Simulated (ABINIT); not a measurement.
# Bands of ZrO₂ along high-symmetry lines

ZrO₂, cubic, space group Fm3̄m (No. 225); a = 5.070 Å. The bands below were calculated in ABINIT with the PBE functional (a plane-wave cutoff of 980 eV). Dots are the computed points. Zero is the top of the valence band.

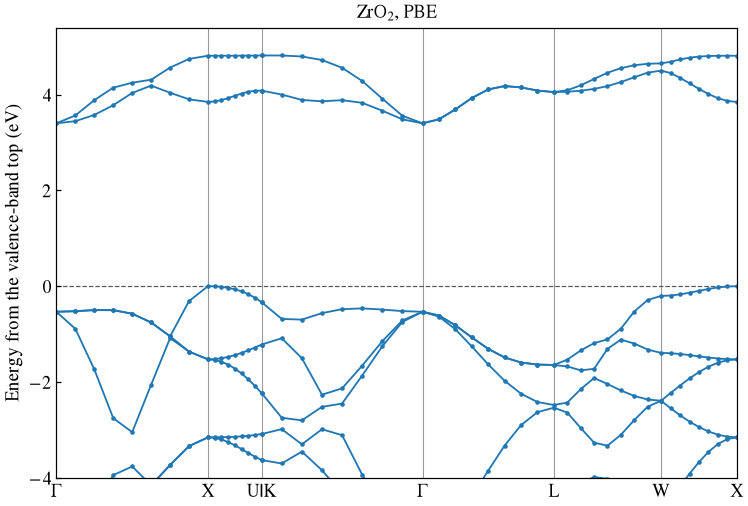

Along this path the valence-band top lies at X and the conduction-band bottom at Γ. The gap between them is 3.40 eV and indirect; the smallest vertical gap is 3.85 eV, at X. PBE as a rule gives too small a gap, so the measured one is probably larger.

Wall times in the study that this comes from, which may hold more runs than are used here (ABINIT, PBE, ZrO2, 3 atoms, cutoff 36 Ha), all on 4 MPI ranks of Arm Neoverse V1, shared host:

| run | k-mesh | wall time |
| --- | --- | --- |
| SCF | 8×8×8 | 17 s |
| bands | – | 11 s |

Each time is that of one step. Some steps read the files of earlier runs, which need not all be listed here.
